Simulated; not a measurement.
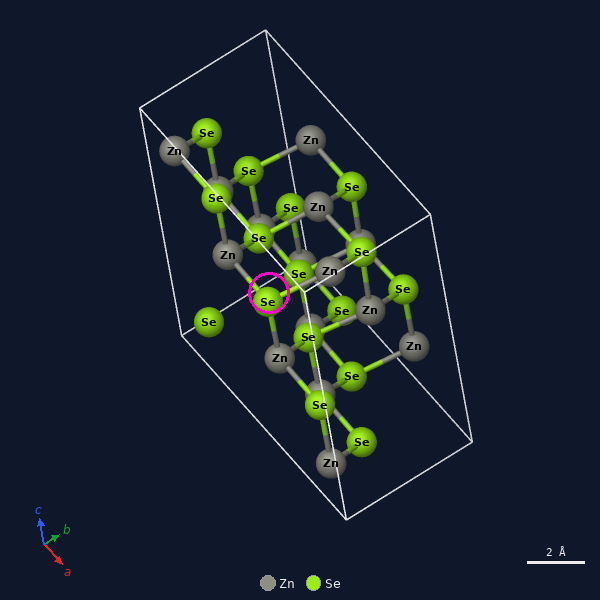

Ball-and-stick model, viewed slightly off an axis. Lines trace the edges of the supercell. The host is ZnSe, in a cell of 32 sites, and the cell carries a charge of -1. A ring marks the defect's site.

Name the defect and give its surroundings.

A zinc vacancy. Around the empty site lie four Se at about 2.4 Å.

Electronic-structure method: DFT PBE, scalar-relativistic, plane waves, PAW. Parameters: a basis cut at 420 eV, a 2×2×2 grid in reciprocal space, Gaussian smearing of 0.01 eV, collinear spins.

Does the defective cell carry a moment?

Yes, a net moment of 1.0 μB per cell in this solution, though bands are partly filled on the k-mesh, so it needn't be a moment of the defect.

The atoms were relaxed in the host's cell with DFT PBE, scalar-relativistic, plane waves, PAW.

Cost: the PBE relaxation behind this (31 atoms in its input) took 7.3 min of wall time on 4 threads of Intel Xeon at 2.7 GHz, with a peak memory of 4.1 GiB. The machine was shared, so the time is rough. The program was a development build.
